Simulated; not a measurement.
## Single-point calculation of Ti2Cl2

Ti2Cl2, multiplicity 3, computed with UKS PBE0-D4/def2-TZVP.

The geometry comes from this level: PBE-D4/def2-SVP.

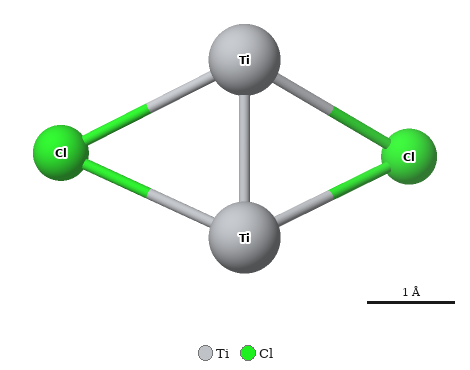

**Figure 1.** The input geometry (ball-and-stick view, seen on its broad side). Sticks mark near contacts. Bond lengths as drawn: Cl–Ti 2.43 Å and Ti–Ti 2.06 Å.

## The input
```yaml
crystal:
  periodic: [false, false, false]
  atoms:
    - {symbol: Ti, position_ang: [0.466913, 1.003650, 0.122828]}
    - {symbol: Ti, position_ang: [-0.554787, -0.701208, 0.660888]}
    - {symbol: Cl, position_ang: [1.791682, -1.030093, 0.143284]}
    - {symbol: Cl, position_ang: [-1.703819, 0.727653, -0.926999]}
basis:
  gaussian: {orbitals: def2-TZVP, initial_orbitals: start.molden}
magnetization: {spin_polarized: true, initial_magnetization: 2}
hamiltonian: {xc: pbe0, dispersion: d4}
scf: {omitted_lower_state_checks: [starts]}
output: {orbitals: {seedname: orbitals}}
```

Launch command:
```bash
dft run in.yaml --threads 4 --pin off --events-out ev --progress --plain --max-ram 4787MiB
```

## The program's output
```
Functional definition: PBE0
  name "PBE0"
  cite "Adamo & Barone, J. Chem. Phys. 110, 6158 (1999) doi:10.1063/1.478522"
  cite "Perdew, Burke & Ernzerhof, Phys. Rev. Lett. 77, 3865 (1996) doi:10.1103/PhysRevLett.77.3865"
  parent pbe
  parameter a = 0.25
  parameter kappa = 0.804
  parameter beta = 0.06672455060314922
  exchange = (1 - a)*pbe_x(kappa = kappa, mu = beta*pi^2/3) + a*exact_x
  correlation = pbe_c(beta = beta)
these checks for a lower state are left out or cut short: starts
1220 factors; integrals over basis functions are off by at most 6.4e-4 eV
mean field evaluation 1: about -71255.5861 eV, gradient 1.1e2 eV
mean field evaluation 2: about -71257.6268 eV, gradient 3.3e0 eV
mean field evaluation 4: about -71257.8932 eV, gradient 5.1e-1 eV
mean field evaluation 8: about -71257.8970 eV, gradient 1.1e-3 eV
mean field evaluation 16: about -71257.8970 eV, gradient 5.0e-6 eV
mean field -71257.89701461 eV, -2618.6794149495 hartree, gradient 5.0e-6 eV, S^2 2.589020; 0 other end points of the search recorded, 0 dependent functions left out
reference -71257.89705200 eV, -2618.6794163237 hartree; 40, 38 occupied and 124, 126 virtual orbitals, 1220 factors
Total energy: -71258.03539065 eV, -2618.6845001750 hartree
Checks for a lower state left out: starts
```

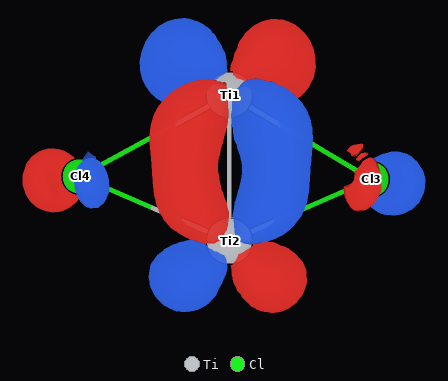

**Figure 2.** One frontier orbital at ±0.15 Å⁻³ᐟ² (blue and red are the two phases), seen at a tilt. The HOMO−1 (α), at −5.09 eV. It lies mainly on Ti1 (40 %) and Ti2 (40 %).

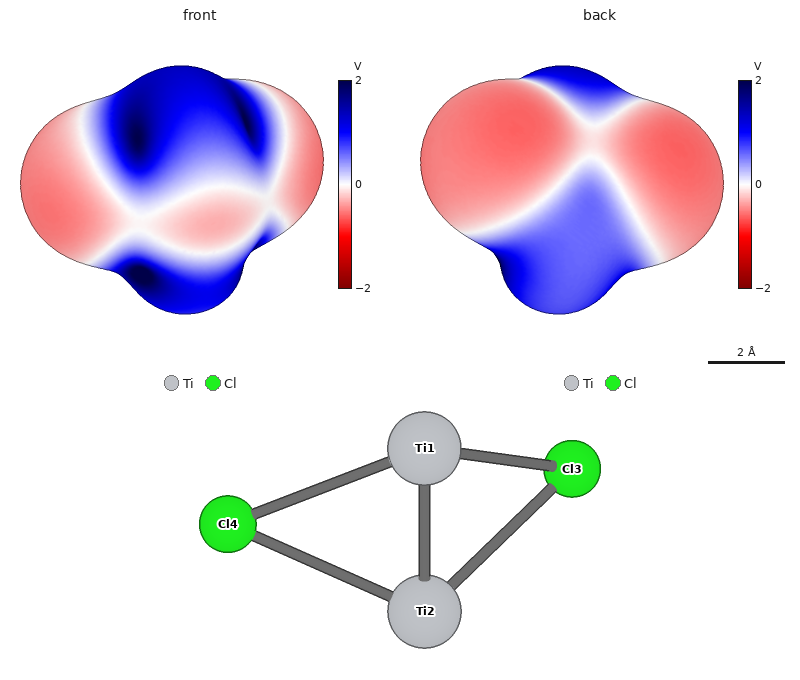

**Figure 3.** The molecular electrostatic potential painted on the density surface at 0.001 e/bohr³, seen at a tilt and from behind; the colour scale runs from red (negative) to blue (positive). The bare structure is drawn below in the same view.

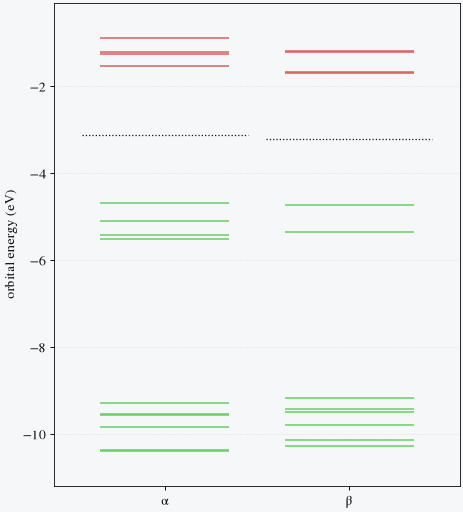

**Figure 4.** Orbital energies near the frontier for α and β spins; the dotted line parts filled from empty levels, and levels within 0.02 eV of each other stand side by side. α: highest filled −4.68 eV, lowest empty −1.54 eV, 3.14 eV apart; β: highest filled −4.73 eV, lowest empty −1.70 eV, 3.03 eV apart.

## Results in brief

| quantity | value |
| --- | --- |
| outcome | converged |
| total energy | −71258.0354 eV |
| mean-field energy | −71257.8971 eV |
| dispersion energy | −0.1383 eV |
| ⟨S²⟩ | 2.589 |
| SCF solution under orbital rotations | stable |
| HOMO (either spin) | −4.68 eV |
| LUMO (either spin) | −1.70 eV |
| hardware | 4 threads of Arm Neoverse V1, 23 GiB of memory available, shared host |
| wall time | 14 s (CPU time 52 s) |
| peak memory | 0.67 GiB |

⟨S²⟩ is 2.59 against 2.00 for a pure state: the solution is spin-contaminated.
